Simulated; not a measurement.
# CdCr₂S₄: exchange against distance

CdCr₂S₄, cubic, space group Fd3̄m (No. 227), with a = 10.217 Å. The couplings belong to the ferromagnetic state, computed with PBEsol+U (a plane-wave cutoff of 420 eV and 6 × 6 × 6 k-points), with U = 3.5 eV on Cr d; the moments are 2.95 μB on Cr, counted near the atoms alone. They come from small turns of the moments, whose directions were held while everything else could respond. J is defined by E = −Σ J(ij) e(i)·e(j), with unit vectors along the moments and each pair counted twice, so positive values favour parallel moments.

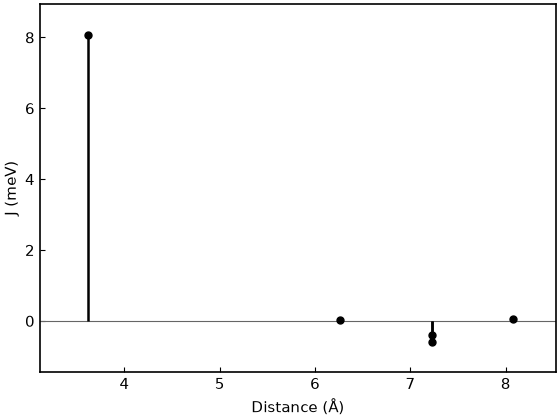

The couplings that matter, and how the neighbours point in this state:

| distance (Å) | parallel neighbours | antiparallel neighbours | J (meV) |
| --- | --- | --- | --- |
| 3.61 | 6 | 0 | 8.07 |
| 7.22 | 12 | 0 | −0.49 |

**Which pairs couple most strongly, and how do they want to align?** The strongest coupling, 8.07 meV, joins Cr–Cr pairs 3.61 Å apart (6 neighbours) and favours parallel moments.

**Add up the couplings of one atom, with a plus sign for parallel and a minus sign for antiparallel neighbours. Which ordering temperature does mean-field theory give?** The sum is 42.5 meV. Mean-field theory for classical spins gives T = 2 × 42.5 meV / (3 k_B) = 329 K. Couplings too weak for the table change this by about two percent, and fluctuations bring the real transition of such a model lower.

As a check, the couplings were set against total energies of other collinear orders: the costlier of the two lies 63.6 meV a magnetic atom above this state in self-consistent runs, and 65.7 meV by the couplings. The measured Curie temperature is about 85 K (arXiv:0907.5087).

Measured cost of the runs behind these results (PBEsol+U, spin-polarised, Cr2CdS4, 14 atoms, k-mesh 6×6×6, cutoff 420 eV), all on 4 threads of Arm Neoverse V2, shared host:

| run | runs | wall time |
| --- | --- | --- |
| SCF | 2 | 62 to 64 s each |
| SCF, exchange couplings and bands, from a saved state | 1 | 18 min |

Each time is that of one step. Some steps read the files of earlier runs, which need not all be listed here.
